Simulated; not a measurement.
# Thermal expansion of MgS

Niningerite (MgS), cubic, space group Fm3̄m (No. 225), with a = 5.129 Å. Computed with LDA phonons from the program in the quasi-harmonic approximation.

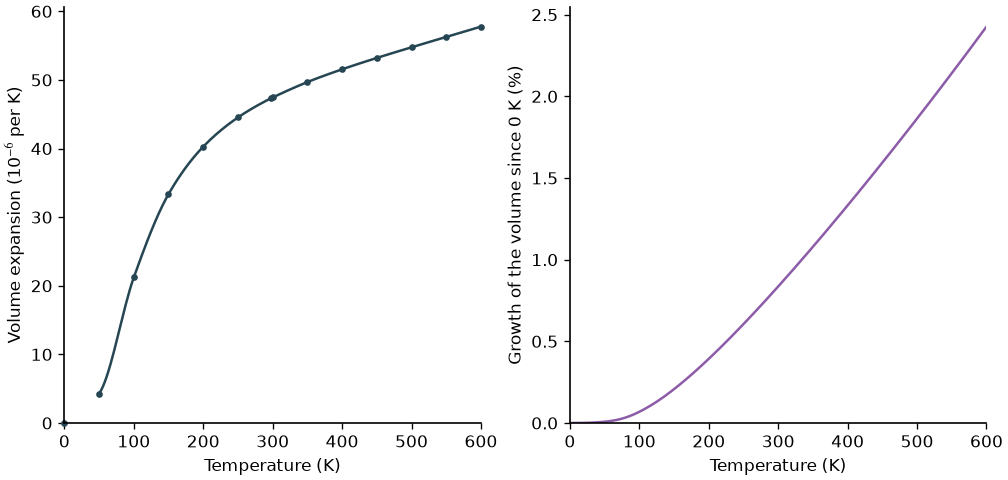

At 300 K the volume grows by 47.5 × 10⁻⁶ per kelvin, which is 15.8 × 10⁻⁶ for a length. From 0 to 600 K the volume grows by 2.43 % in all. These are quasi-harmonic values: phonons at several volumes, no other anharmonic effects.

Run time: 3 min on 4 threads of Intel Xeon Platinum 8488C (Sapphire Rapids), shared host (DFPT phonons and thermal expansion, LDA, MgS, 2 atoms, k-mesh 8×8×8, cutoff 487.2 eV, q-mesh 4×4×4).
